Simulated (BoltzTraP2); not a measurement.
# CdS: S against the chemical potential

Hawleyite (CdS), cubic, space group F4̄3m (No. 216), a = 5.833 Å. Bands from the unnamed code with r²SCAN, interpolated and summed by BoltzTraP2 with a constant relaxation time.

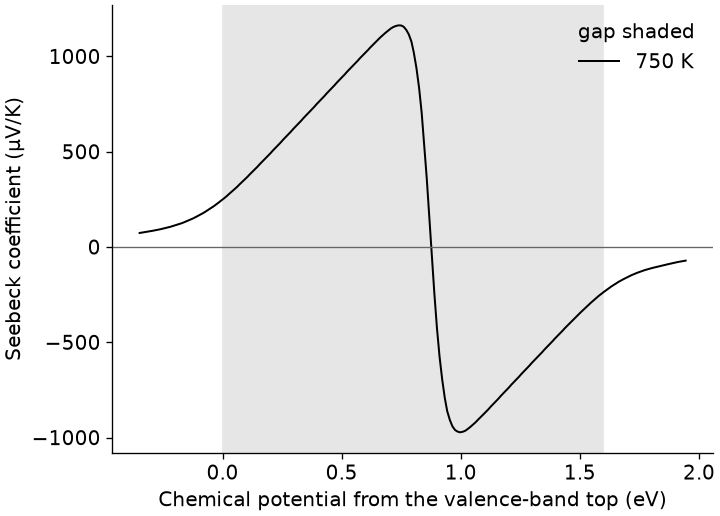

At 750 K S reaches 1163 µV/K on the hole side of the gap and −973 µV/K on the electron side. It passes through zero at 0.88 eV, where the parts of holes and electrons cancel, close to the middle of the gap. The rule of Goldsmid and Sharp, E_g ≈ 2e|S|T at the largest |S|, gives 1.74 eV; the gap of these bands is 1.60 eV. r²SCAN tends to make gaps too small, and the peaks with them. Spin–orbit coupling is left out; it would split the bands at the edges, which can change the curves for holes most. CdS usually takes another structure.

Unless a measurement is named, the values are calculated.

Wall times in the study that this comes from, which may hold more runs than are used here (r2SCAN, CdS, 2 atoms), all on 4 threads of Arm Neoverse V2, shared host:

| program | run | k-mesh | cutoff | dense mesh | wall time |
| --- | --- | --- | --- | --- | --- |
| unnamed code | SCF | 8×8×8 | 500 eV | – | 1.9 s |
| unnamed code | SCF, dense-mesh levels and bands, from a saved state | 8×8×8 | 500 eV | 14×14×14 | 5.6 s |
| BoltzTraP2 | BoltzTraP2 interpolation and integration | – | – | 14×14×14 | 3.6 s |
